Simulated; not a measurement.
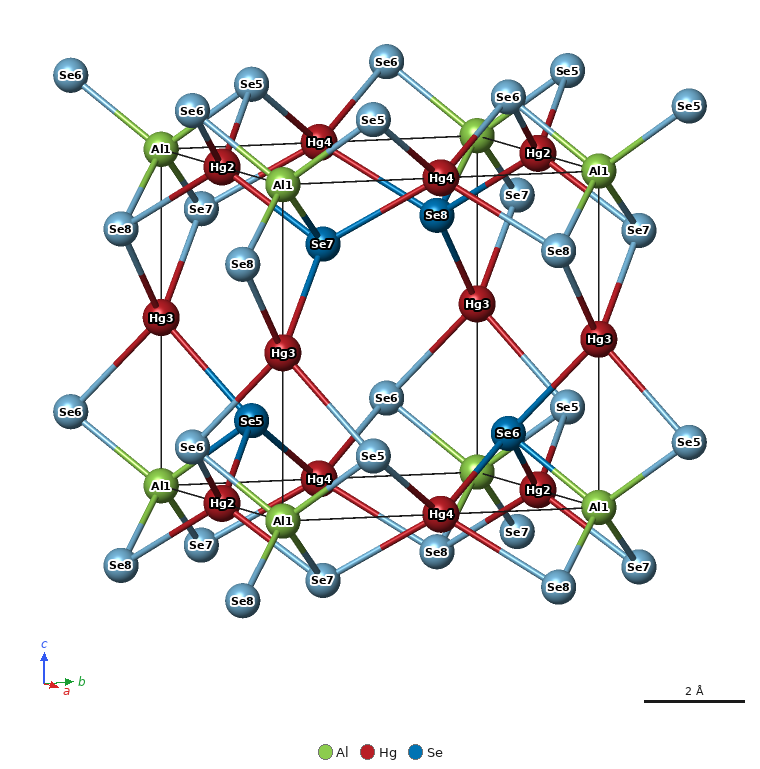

**Figure 1.** The structure (ball-and-stick view of the cell of the calculation, seen slightly off an axis; neighbours outside the cell are drawn fainter; atoms are numbered from 1 in the order of the input). An atom can appear more than once, as a periodic image. Near neighbours in the periodic cell (some may lie outside the picture): Al has 4 Se at 2.43 Å; Hg has 4 Se at 2.81 Å; Se has 1 Al at 2.43 Å and 3 Hg at 2.81 Å.

Band-structure calculation of AlHg3Se4 (part 1 of 2)

- system: AlHg3Se4 (8 atoms in the cell)
- method: DFT PBE, scalar-relativistic, plane waves, PAW, no spin polarisation

The structure was made by a generator, so it may or may not be a known phase. Figures and captions count atoms from 1; the log counts them from 0 in places.

Input:
```yaml
crystal:
  lattice:
    - [6.7900311717, 0.0, 0.0]
    - [0.0, 6.7900311717, 0.0]
    - [0.0, 0.0, 6.7900311717]
  atoms:
    - { symbol: Al, position: [0.0, 0.0, 0.0] }
    - { symbol: Hg, position: [0.5, 0.0, 0.0] }
    - { symbol: Hg, position: [0.0, 0.0, 0.5] }
    - { symbol: Hg, position: [0.0, 0.5, 0.0] }
    - { symbol: Se, position: [0.2066526015, 0.2066526015, 0.2066526015] }
    - { symbol: Se, position: [0.7933473985, 0.7933473985, 0.2066526015] }
    - { symbol: Se, position: [0.7933473985, 0.2066526015, 0.7933473985] }
    - { symbol: Se, position: [0.2066526015, 0.7933473985, 0.7933473985] }
basis:
  ecutwfc: 420
kpoints:
  mp_grid: { grid: [6, 6, 6] }
  band_path:
    path:
      - [[0.0, 0.0, 0.0], [0.0, 0.5, 0.0], [0.5, 0.5, 0.0], [0.0, 0.0, 0.0], [0.5, 0.5, 0.5], [0.0, 0.5, 0.0]]
      - [[0.5, 0.5, 0.5], [0.5, 0.5, 0.0]]
    npoints: 14
hamiltonian:
  xc: pbe
scf:
  occupations: { method: gaussian, width: 0.1 }
  n_extra_bands: 20
output:
  forces: true
  stress: true
  eigenvalues: true
  populations: true
  dos: { projected: true, de: 0.02, nscf_kmesh: { grid: [8, 8, 8] } }
  bader: true
  write_density: true
  write_potential: true
  elf: true
  volumetric_format: npy
```

Run on 1 thread of AMD EPYC (Zen 4), 16 GiB of memory available, shared host.

Launch command:
```bash
dft run input.yaml --threads 1 --pin off --max-ram 2560MiB --backend cpu --events-out ev --progress --plain --runs-dir out
```

What the program printed:
```
scf.n_extra_bands = 20 over 64 filled bands (N_el = 127.0): the run solves 84 bands
Engine: dft, x86_64-unknown-linux-gnu
Pseudopotentials: kind: paw
Pseudopotential: Al, paw, valence charge 3, recommended cutoff 420 eV (normal), Al.paw
Pseudopotential: Hg, paw, valence charge 20, recommended cutoff 420 eV (normal), Hg.paw
Pseudopotential: Se, paw, valence charge 16, recommended cutoff 420 eV (normal), Se.paw
Functional definition: PBE
  parameter kappa = 0.804
  parameter beta = 0.06672455060314922
  exchange = pbe_x(kappa = kappa, mu = beta*pi^2/3)
  correlation = pbe_c(beta = beta)
Crystal: 8 atoms, lattice volume = 313.051 Å³
Basis set: ecut = 420 eV, 6043 PW (Γ), exchange–correlation on 96×96×96 points (8 copies of the dense FFT grid, shifted against one another)
Bands: 84, of which v1, the nominal top of the filled ones, is band 64 counted from 1 (63 counted from 0)
Symmetry: 24 space group operations
Space group: P-43m (ITA 215), of the structure as read, at distance tolerance 6.8e-5 Å
k-points: 20 of 216 (time reversal used)
Non-local potential: Al, projectors of the file, l = 0: 2, l = 1: 2, l = 2: 1
Non-local potential: Hg, projectors of the file, l = 0: 3, l = 1: 2, l = 2: 2, l = 3: 1
Non-local potential: Se, projectors of the file, l = 0: 2, l = 1: 2, l = 2: 3, l = 3: 1
PAW form: soft (Blöchl's): semilocal exchange-correlation on the pseudo side does not see the compensation charge
PAW one-centre angular grid: Al, 110 points (default); XC on 64 Gauss nodes
PAW one-centre angular grid: Hg, 590 points (default); XC on 64 Gauss nodes
PAW one-centre angular grid: Se, 590 points (default); XC on 64 Gauss nodes
Initial density: superposition of atomic densities (neutral atoms: chi_scale 0, normalization atom), corrected by the library's trained network
Initial wavefunctions: pseudopotential atomic-orbital guess
Functional: x = pbe(κ = 0.804, μ = 0.2195149727645171), c = pbe(β = 0.06672455060314922)
SCF iter   1: F=—  HF=-63856.711650 eV  |F-HF|=—  |Δ(HF+E_count)|=         —  Δρ=9.25e-4  dr2=3.62e-3  ethr=1.77e-3  ⟨swp⟩=5.7  Hψ=6212  notcnv=0  defer=100
preconditioner: auto → LDOS  [metal: Δε(μ)=0.009 eV  Ē_g=11.182 eV  σ=0.100 eV  W_gap=0.05  n_scr=80 (ndim 8)  ℏωp=16.7 eV  f_vac=0.362  D(μ)=3.13/eV (n_scr^D=18)  β→1.0]
SCF iter   2: F=—  HF=-63856.713603 eV  |F-HF|=—  |Δ(HF+E_count)|=   1.95e-3  Δρ=5.33e-4  dr2=1.88e-3  ethr=2.85e-6  ⟨swp⟩=3.9  Hψ=3909  notcnv=0  defer=129
SCF iter   3: F=—  HF=-63856.713130 eV  |F-HF|=—  |Δ(HF+E_count)|=   4.73e-4  Δρ=1.95e-4  dr2=2.37e-4  ethr=1.48e-6  ⟨swp⟩=2.0  Hψ=2027  notcnv=0  defer=129
SCF iter   4: F=—  HF=-63856.713105 eV  |F-HF|=—  |Δ(HF+E_count)|=   2.56e-5  Δρ=4.83e-5  dr2=1.63e-5  ethr=1.87e-7  ⟨swp⟩=2.0  Hψ=2027  notcnv=0  defer=129
SCF iter   5: F=—  HF=-63856.712977 eV  |F-HF|=—  |Δ(HF+E_count)|=   1.27e-4  Δρ=1.96e-5  dr2=1.51e-6  ethr=1.28e-8  ⟨swp⟩=2.0  Hψ=1916  notcnv=0  defer=129
SCF iter   6: F=—  HF=-63856.712977 eV  |F-HF|=—  |Δ(HF+E_count)|=   2.86e-7  Δρ=9.08e-6  dr2=3.24e-7  ethr=1.19e-9  ⟨swp⟩=2.0  Hψ=2609  notcnv=0  defer=129
SCF iter   7: F=-63856.712977 eV  HF=-63856.712977 eV  |F-HF|=1.10e-9  |Δ(HF+E_count)|=   9.61e-8  Δρ=1.22e-6  dr2=4.18e-9  ethr=7.87e-11  ⟨swp⟩=17.4  Hψ=12858  notcnv=0
SCF 1 converged in 7 iterations: F = -63856.712977 eV  dr2 = 4.18e-9
  greatest PAW one-centre occupation: 1.000 electrons in one spin orbital (limit 2), on the Hg atom at site 3 (counted from 0), in its partial waves of l = 0
NSCF: frozen V_eff on 86 k-points
NSCF: frozen V_eff on 35 k-points
WARN: The input density's exchange-correlation potential varies sharply where the density is thin. Do not read a vacuum level from v_tot or v_xc, or from such a field of the output density. On a cell that repeats whose density bears no net charge and no dipole along the vacuum's axis use v_es (v_loc + v_h of the components); under efield.dipole_correction with no amplitude use v_es + v_field, which holds any external_charges[].barrier, or the levels of the report's work_function block, which leave it out; under a non-zero efield.amplitude the vacuum is tilted and has no level; on a cell that repeats and bears such a dipole with no correction it is tilted too, and efield.dipole_correction with no amplitude gives each side of its ramp a level where efield: is served; in a cell that repeats whose density bears a net charge (total_charge, or a fill off its count) it is curved and has none; of a slab under crystal.periodic whose density bears no net charge use v_es, which has a level on each side, short of where the two are joined; of another it falls or rises all the way out and has none; of a slab beside external_charges read slab_vacuum_level instead, which it has where they leave it neutral. The grid or the basis barely resolves most such structure, and the values can differ between equally converged runs; as a rule a tighter scf.convergence.dr2_threshold does not remove it. Where the density itself ripples (under the LDA too) a higher basis.ecutwfc lessens it. The files hold the spikes' plane waves up to the density's cutoff. Files: v_tot and the like, and their columns of v_z.tsv (output.write_potential); v_xc and the like, and their columns of v_comp_z.tsv (output.write_potential_components); where files of the output density stand in their place, no point of their own thin density is over the threshold below, and this is of outcome.potential() and, of a run that writes arrays (npy), the arrays of these names. Measured: with its Gaussian average of σ = 0.25 Å subtracted twice, the exchange-correlation potential is over 0.1 eV at 405 of the grid points where the equally averaged density (valence and model cores) is under 1e-3 e/Å³, and 2.25 eV at the most among them, at an averaged density of 6.1e-4 e/Å³. See output.write_potential in the manual, Limitations
SCF converged after 7 iterations
Free energy (F): -63856.712977 eV
Harris-Foulkes:  -63856.712977 eV  (|F-HF|=1.10e-9)
Internal energy: -63856.697304 eV  (E = F + TS)
E sigma→0 (E₀):  -63856.705140 eV
Entropy (-TS):   -0.015673 eV (-1.959 meV/atom)
Fermi energy:    4.545934 eV
--- Per-component energies (eV) ---
  E_band       = -3538.875600
  E_kinetic    = 2303.227326
  E_local      = -26391.038691  (includes V_loc(G=0)·N_el)
  E_nonlocal   = -2152.102844
  E_hartree    = 12179.061390
  E_xc         = -1114.199236
  E_vxc        = -1203.283620  (∫ρ·V_xc dr)
  E_paw        = -37947.079291  (= ΣΔE_a)
  E_vpaw       = -453.795447  (= ΣTr[D̂ρ^β])
  E_aug_tail   = 0.000438  (compensation charges beyond the density's cutoff)
  E_ewald      = -10734.566394
  E_smearing   = -0.015673  (= −TS)
  E_closure    = 0.000000  (closes the sum)
  Σ components = -63856.712977   (vs F -63856.712977, Δ=0.00e0)
--- Forces (eV/Å), atoms counted from 1 ---
  atom   1  Al     0.00000000    -0.00000000    -0.00000000
  atom   2  Hg    -0.00000000    -0.00000000    -0.00000000
  atom   3  Hg    -0.00000000     0.00000000     0.00000000
  atom   4  Hg    -0.00000000     0.00000000    -0.00000000
  atom   5  Se    -0.00401486    -0.00401486    -0.00401486
  atom   6  Se     0.00401486     0.00401486    -0.00401486
  atom   7  Se     0.00401486    -0.00401486     0.00401486
  atom   8  Se    -0.00401486     0.00401486     0.00401486
  max |Σ_I F_I| component: 6.68e-17 eV/Å
--- Stress (GPa, compression-positive) ---
       -0.020605       0.000000       0.000000
       -0.000000      -0.020605      -0.000000
        0.000000      -0.000000      -0.020605
  P = ⅓ Tr σ = -0.0206 GPa (-0.206 kbar)
--- Band table (eV; the first three rows and the last of 20) ---
  k-point 0: bands = ["-110.1438", "-110.1438", "-110.1438", "-58.6258", "-58.6258", "-58.6258", "-58.5999", "-58.5999", "-58.5999", "-58.5999", "-58.5999", "-58.5999", "-43.1772", "-43.1772", "-43.1772", "-43.1772", "-43.1772", "-43.1772", "-43.1772", "-43.1772", "-43.1332", "-43.1332", "-43.1331", "-43.1331", "-43.1331", "-43.1330", "-43.1330", "-43.1330", "-43.1228", "-43.1226", "-43.1226", "-43.1226", "-9.0547", "-8.3381", "-8.3381", "-8.3381", "-2.5649", "-2.3914", "-2.3914", "-2.3914", "-2.3099", "-2.3099", "-2.2897", "-2.2897", "-2.2897", "-2.0672", "-2.0672", "-1.9565", "-1.9216", "-1.9216", "-1.9216", "-0.7919", "-0.7919", "-0.2486", "1.1256", "1.1256", "1.1256", "2.3205", "2.3205", "2.3205", "2.4632", "3.0270", "3.0270", "3.0270", "6.6930", "6.6930", "7.1356", "7.2064", "7.2064", "7.2064", "9.7407", "9.7407", "9.7407", "10.5330", "10.5330", "11.0390", "11.5967", "11.5967", "11.5967", "11.6283", "11.6283", "11.6283", "13.2201", "13.2201"]
  k-point 1: bands = ["-110.1438", "-110.1438", "-110.1438", "-58.6258", "-58.6258", "-58.6258", "-58.5999", "-58.5999", "-58.5999", "-58.5999", "-58.5999", "-58.5999", "-43.1772", "-43.1772", "-43.1772", "-43.1772", "-43.1772", "-43.1772", "-43.1772", "-43.1772", "-43.1332", "-43.1332", "-43.1331", "-43.1331", "-43.1331", "-43.1330", "-43.1330", "-43.1330", "-43.1228", "-43.1226", "-43.1226", "-43.1226", "-9.0353", "-8.3622", "-8.3383", "-8.3383", "-2.5732", "-2.4204", "-2.4045", "-2.4045", "-2.3083", "-2.2875", "-2.2873", "-2.2792", "-2.2792", "-2.0698", "-2.0595", "-1.9622", "-1.9377", "-1.9064", "-1.9064", "-0.7987", "-0.6518", "-0.2918", "1.0483", "1.0637", "1.0637", "2.2030", "2.3051", "2.3609", "2.3609", "3.0224", "3.0224", "3.4341", "6.5600", "6.7297", "7.0376", "7.3810", "7.3810", "7.4559", "9.6691", "9.7207", "9.7207", "10.0680", "10.5747", "10.7373", "11.0622", "11.0622", "11.6752", "11.6752", "11.6966", "12.0419", "12.8396", "13.1235"]
```

The PBE single point behind this (8 atoms in its input) needed 3 min of wall time on one thread of AMD EPYC 9R14 (Zen 4). The machine was shared, and the program was a development build.
